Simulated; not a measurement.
**Si (Fd-3m): the host for defect calculations**

Aim: the runs on the perfect crystal Si (Fd-3m) that a defect calculation needs first.

Method: plane-wave PAW DFT, PBEsol; relaxation of the host's cell and atoms; PAW set soft_1, in the first sound run; inputs show where later runs differ.

**Measured values to reproduce.**

“Enhanced near-infrared absorber: two-step fabricated structured black silicon and its device application” (2018, pmc:6179974) reports for Si, diamond cubic, by absorptance spectroscopy with Tauc analysis (unstructured n-type silicon wafer, reference for black silicon, 300 K): band gap (indirect optical gap from Tauc plot of Kubelka-Munk function) 1.12 eV [Extrapolated Tauc tangent of Kubelka-Munk function at room temperature; phonon-assisted …].

This is a report of a sequence of runs, with most program output left out.

### 1. The starting structure

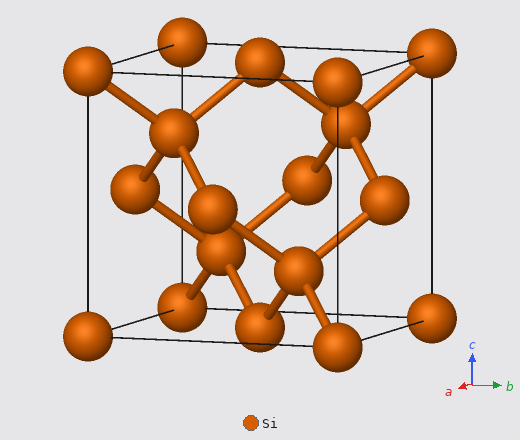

The starting structure, seen slightly off an axis (silicon orange). This picture shows the conventional cell, with its axes. Bonds to atoms that aren't drawn are left out. Some periodic images of atoms are drawn too.

Coordinates:

```cif
data_structure
_symmetry_space_group_name_H-M 'Fd-3m:1'
_symmetry_Int_Tables_number 227
_cell_length_a 5.4437
_cell_length_b 5.4437
_cell_length_c 5.4437
_cell_angle_alpha 90.000
_cell_angle_beta 90.000
_cell_angle_gamma 90.000
_cell_volume 161.32
loop_
_atom_site_label
_atom_site_type_symbol
_atom_site_symmetry_multiplicity
_atom_site_Wyckoff_symbol
_atom_site_fract_x
_atom_site_fract_y
_atom_site_fract_z
_atom_site_occupancy
Si1 Si 8 a 0.25000 0.25000 0.25000 1
```

### 2. Host cell relaxation

Lattice and positions are set free, within the symmetry that the program keeps.

File cell/input.yaml:

```yaml
crystal:
  lattice:
    - [0.0, 2.7218512, 2.7218512]
    - [2.7218512, 0.0, 2.7218512]
    - [2.7218512, 2.7218512, 0.0]
  atoms:
    - { symbol: Si, position: [0.75, 0.75, 0.75] }
    - { symbol: Si, position: [0.5, 0.5, 0.5] }
basis:
  ecutwfc: 420
  xc_grid: 2
hamiltonian:
  xc: pbesol
  pseudopotentials: { kind: paw, paw: { folder: soft_1 }, xc_functional: pbe }
kpoints:
  mp_grid: { grid: [9, 9, 9] }
scf:
  occupations: { method: fixed }
  max_iter: 100
relax:
  f_tol: 0.005
  max_steps: 60
  cell: {}
output:
  forces: true
  stress: true
checkpoint:
  write: "../cell.run"
  compress: false
  write_wavefunctions: false
  write_every: 100000
```

Command:

```
dft run input.yaml --threads 32 --pin off --max-ram 84787MiB --backend cuda --events-out ev --progress --plain --runs-dir out --max-vram 78GiB
```

Run time: 1.2 s. Hardware: 1 × NVIDIA GB200 with 32 threads of Arm Neoverse V2, shared host; peak memory 1 GiB; 3.7 s of CPU time.

Step by step:

| step | energy less that of the first step (eV) | largest force component (eV/Å) | pressure (GPa) | volume (Å³) |
| --- | --- | --- | --- | --- |
| 1 | 0.0000 | 0.0000 | -0.52 | 40.33 |
| 2 | -0.0004 | 0.0000 | -0.12 | 40.16 |
| 3 | -0.0004 | 0.0000 | 0.00 | 40.10 |
| 4* | -0.0004 | 0.0000 | 0.00 | 40.10 |

Relaxation steps marked * repeat the geometry before them on a plane-wave basis chosen anew for their cell, so energy and pressure can jump there.

Forces are held to the 48 operations that the run works with; a distortion that breaks them can't arise in this run.

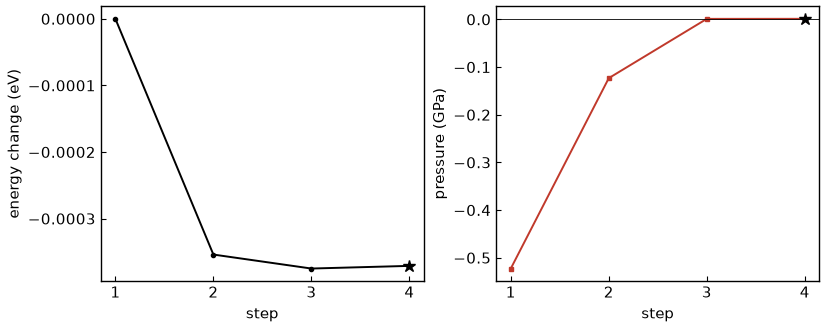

Energy and pressure along the relaxation. Stars mark steps on a basis chosen anew.

| conventional cell, symmetrised | before | after | change |
| --- | --- | --- | --- |
| a (Å) | 5.444 | 5.433 | -0.2 % |
| b (Å) | 5.444 | 5.433 | -0.2 % |
| c (Å) | 5.444 | 5.433 | -0.2 % |
| volume (Å³/atom) | 20.16 | 20.05 | -0.6 % |

The relaxed structure:

```
Si
1.0
     0.00000    2.71674    2.71674
     2.71674    0.00000    2.71674
     2.71674    2.71674    0.00000
Si
2
Direct
  0.75000 0.75000 0.75000
  0.50000 0.50000 0.50000
```

Numbers from this step:

- pressure: 0.001204 GPa

### 3. Dielectric tensors of the host

The response to a uniform electric field gives the electronic dielectric tensor.

This step: plane-wave PAW DFPT, PBEsol; dielectric tensors, Born charges and zone-centre modes of the host; PAW set soft_1.

File eps/input.yaml:

```yaml
crystal:
  lattice:
    - [0.0, 2.7167381041, 2.7167381041]
    - [2.7167381041, 0.0, 2.7167381041]
    - [2.7167381041, 2.7167381041, 0.0]
  atoms:
    - { symbol: Si, position: [0.75, 0.75, 0.75] }
    - { symbol: Si, position: [0.5, 0.5, 0.5] }
basis:
  ecutwfc: 420
hamiltonian:
  xc: pbesol
  pseudopotentials: { kind: paw, paw: { folder: soft_1 }, xc_functional: pbe }
kpoints:
  mp_grid: { grid: [8, 8, 8] }
scf:
  occupations: { method: fixed }
  max_iter: 100
phonons:
  method: dfpt
  dielectric: true
  rigid_motions: translations
```

It took 5.2 s on 1 × NVIDIA GB200 with 32 threads; peak memory 1.5 GiB; 34 s of CPU time.

Electronic dielectric tensor:

```
13.28  0.00  0.00
 0.00 13.28  0.00
 0.00  0.00 13.28
```

Static dielectric tensor:

```
13.28  0.00  0.00
 0.00 13.28  0.00
 0.00  0.00 13.28
```

The electronic dielectric tensor is isotropic, 13.28. The static dielectric tensor is isotropic, 13.28.

### 4. Host on a dense mesh

This step: plane-wave PAW DFT, PBEsol; single point of the defect-free host, a test of the k-point sampling; PAW set soft_1.

File dense/input.yaml:

```yaml
crystal:
  lattice:
    - [0.0, 2.7167381041, 2.7167381041]
    - [2.7167381041, 0.0, 2.7167381041]
    - [2.7167381041, 2.7167381041, 0.0]
  atoms:
    - { symbol: Si, position: [0.75, 0.75, 0.75] }
    - { symbol: Si, position: [0.5, 0.5, 0.5] }
basis:
  ecutwfc: 420
  xc_grid: 2
hamiltonian:
  xc: pbesol
  pseudopotentials: { kind: paw, paw: { folder: soft_1 }, xc_functional: pbe }
kpoints:
  mp_grid: { grid: [9, 9, 9] }
scf:
  occupations: { method: fermi_dirac, width: 0.01 }
  max_iter: 100
  lower_state_search: "off"
checkpoint:
  write: "../dense.run"
  compress: false
  write_wavefunctions: false
  write_every: 100000
```

Wall time 1.5 s (1 × NVIDIA GB200 with 32 threads); peak memory 0.83 GiB; 1.7 s of CPU time.

### 5. Defect free supercell at the zone centre

The supercell is run at the zone centre, to see how far that sampling misses the dense mesh.

System of this step: Si (Fd-3m). The cell holds 128 atoms: 128 Si. Its edges and angles: a = 15.368 Å, b = 15.368 Å, c = 15.368 Å, α = 60.0°, β = 60.0°, γ = 60.0°.

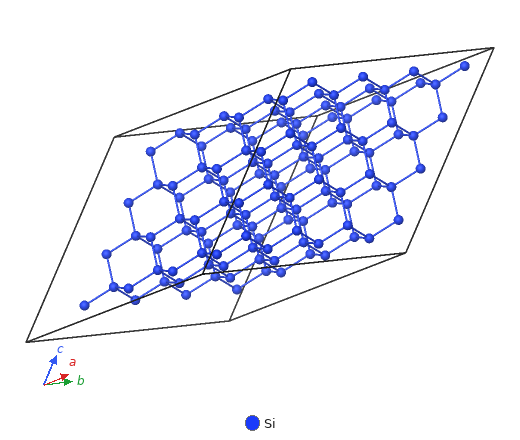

The cell of this step (silicon blue).

File pristine.sampling_gamma/input.yaml:

```yaml
crystal:
  lattice:
    - [0.0, 10.8669524162, 10.8669524162]
    - [10.8669524162, 0.0, 10.8669524162]
    - [10.8669524162, 10.8669524162, 0.0]
  atoms:
    - { symbol: Si, position: [0.1875, 0.1875, 0.1875] }
    - { symbol: Si, position: [0.125, 0.125, 0.125] }
    - { symbol: Si, position: [0.1875, 0.1875, 0.4375] }
    - { symbol: Si, position: [0.125, 0.125, 0.375] }
    - { symbol: Si, position: [0.1875, 0.1875, 0.6875] }
    - { symbol: Si, position: [0.125, 0.125, 0.625] }
    - { symbol: Si, position: [0.1875, 0.1875, 0.9375] }
    - { symbol: Si, position: [0.125, 0.125, 0.875] }
    - { symbol: Si, position: [0.1875, 0.4375, 0.1875] }
    - { symbol: Si, position: [0.125, 0.375, 0.125] }
    - { symbol: Si, position: [0.1875, 0.4375, 0.4375] }
    - { symbol: Si, position: [0.125, 0.375, 0.375] }
    - { symbol: Si, position: [0.1875, 0.4375, 0.6875] }
    - { symbol: Si, position: [0.125, 0.375, 0.625] }
    - { symbol: Si, position: [0.1875, 0.4375, 0.9375] }
    - { symbol: Si, position: [0.125, 0.375, 0.875] }
    - { symbol: Si, position: [0.1875, 0.6875, 0.1875] }
    - { symbol: Si, position: [0.125, 0.625, 0.125] }
    - { symbol: Si, position: [0.1875, 0.6875, 0.4375] }
    - { symbol: Si, position: [0.125, 0.625, 0.375] }
    - { symbol: Si, position: [0.1875, 0.6875, 0.6875] }
    - { symbol: Si, position: [0.125, 0.625, 0.625] }
    - { symbol: Si, position: [0.1875, 0.6875, 0.9375] }
    - { symbol: Si, position: [0.125, 0.625, 0.875] }
    - { symbol: Si, position: [0.1875, 0.9375, 0.1875] }
    - { symbol: Si, position: [0.125, 0.875, 0.125] }
    - { symbol: Si, position: [0.1875, 0.9375, 0.4375] }
    - { symbol: Si, position: [0.125, 0.875, 0.375] }
    - { symbol: Si, position: [0.1875, 0.9375, 0.6875] }
    - { symbol: Si, position: [0.125, 0.875, 0.625] }
[... 92 atom lines left out ...]
    - { symbol: Si, position: [0.9375, 0.9375, 0.4375] }
    - { symbol: Si, position: [0.875, 0.875, 0.375] }
    - { symbol: Si, position: [0.9375, 0.9375, 0.6875] }
    - { symbol: Si, position: [0.875, 0.875, 0.625] }
    - { symbol: Si, position: [0.9375, 0.9375, 0.9375] }
    - { symbol: Si, position: [0.875, 0.875, 0.875] }
basis:
  ecutwfc: 420
  xc_grid: 2
hamiltonian:
  xc: pbesol
  pseudopotentials: { kind: paw, paw: { folder: soft_1 }, xc_functional: pbe }
kpoints:
  mp_grid: { grid: [1, 1, 1] }
scf:
  occupations: { method: fermi_dirac, width: 0.01 }
  max_iter: 100
  lower_state_search: "off"
checkpoint:
  write: "../pristine.sampling_gamma.run"
  compress: false
  write_wavefunctions: false
  write_every: 100000
```

The job ended after 1.4 s (1 × NVIDIA GB200 with 32 threads; peak memory 1.2 GiB; 3.5 s of CPU time).

### 6. Defect free supercell at the quarter point

The supercell is run at one point off the zone centre, to see how far that sampling misses the dense mesh.

pristine.sampling_quarter/input.yaml, as its differences from pristine.sampling_gamma/input.yaml of step 5:

```diff
@@ -50,3 +50,3 @@
 kpoints:
-  mp_grid: { grid: [1, 1, 1] }
+  mp_grid: { grid: [1, 1, 1], shift: [0.25, 0.25, 0.25] }
 scf:
@@ -56,3 +56,3 @@
 checkpoint:
-  write: "../pristine.sampling_gamma.run"
+  write: "../pristine.sampling_quarter.run"
   compress: false
```

Run time: 1.6 s. Hardware: 1 × NVIDIA GB200 with 32 threads; peak memory 1.4 GiB.

### 7. Summary of results

```
primitive cell vectors, lengths                                      : 3.842, 3.842, 3.842 Å
electronic dielectric constant                                       : 13.28
static dielectric constant                                           : 13.28
gap on the k-mesh of the response run (PBEsol)                       : 0.51 eV
energy an atom at the zone centre alone less that on the dense mesh  : 0.098 eV
energy an atom at one point at (¼, ¼, ¼) less that on the dense mesh : 0.046 eV
```

What this shows: Step 2: The cell shrank by 0.6 % in volume. The k-mesh can miss the band edges, so this gap is an upper bound at this level. All at zero temperature.

Calculation against experiment:

| quantity | measured | PBEsol |
| --- | --- | --- |
| band gap (gap on the k-mesh) (eV) | 1.12 | 0.47 (-0.65 eV) |

Measured values from pmc:6179974 (2018).

**Verdict.** The band gap is off by -0.65 eV. Local and semilocal functionals usually give gaps below the measured ones. The computed gap is read on a k-mesh, which can miss the band edges. An optical gap can lie under the band gap by the exciton's binding. Zero-point and thermal motion shift the measured gap.

[Logs are printed without paths, hosts, clocks, repeated set-up lines and the standing remarks that a program may print on its own settings, such as how far it seeks lower states.]

[Hosts, paths, dates, database ids (printed as entryN), source tags and the programs' standing remarks are cut or masked in the printed files.]

[Runs of the host that timed out are not shown.]

[For some hosts the program warned that the k-mesh of the response run may be too coarse for force constants and the static dielectric constant; such warnings are not always shown.]

[The program warned that the k-mesh of a response run behind this text may be too coarse: force constants, and the static dielectric constant and all else formed from them, are not shown converged.]
